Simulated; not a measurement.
# Li vacancy in LiBr: how the atoms around it move

A Li vacancy in LiBr, a crystal with space group Fm3̄m: neutral, in a supercell of 53 atoms whose total spin moment was set to 1 μB. The atoms were relaxed with PBE.

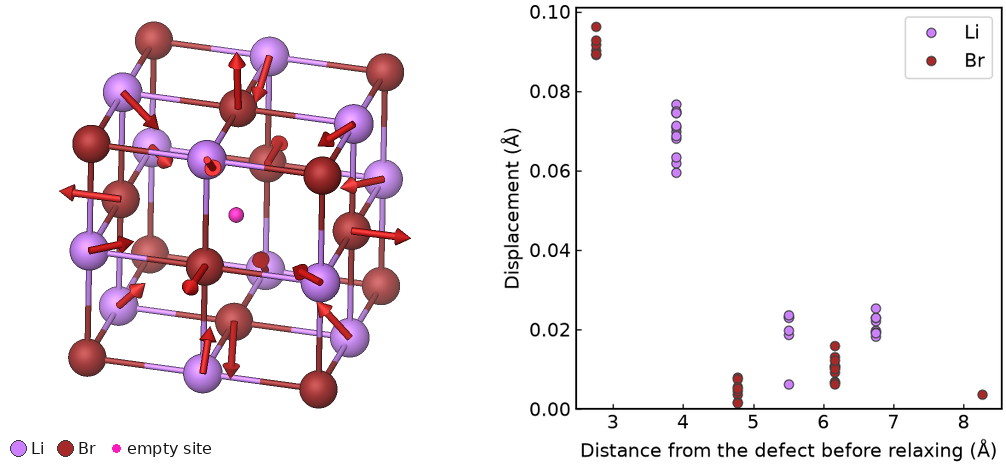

Left: the surroundings of the defect before relaxing, with arrows 16 times as long as the displacements. Right: how far each atom moves.

The nearest neighbours of the empty site are six Br. Their distance from it grows from 2.75 to 2.85 Å on average. The largest displacement is 0.10 Å; beyond 5.8 Å, half the shortest distance between a defect and its periodic image, no atom moves by more than 0.03 Å.

Run time: 38 s on 4 threads of Arm Neoverse V2, shared host (relaxation of atoms, PBE, spin-polarised, Li26Br27, 53 atoms, k-mesh 1×1×1, cutoff 420 eV).
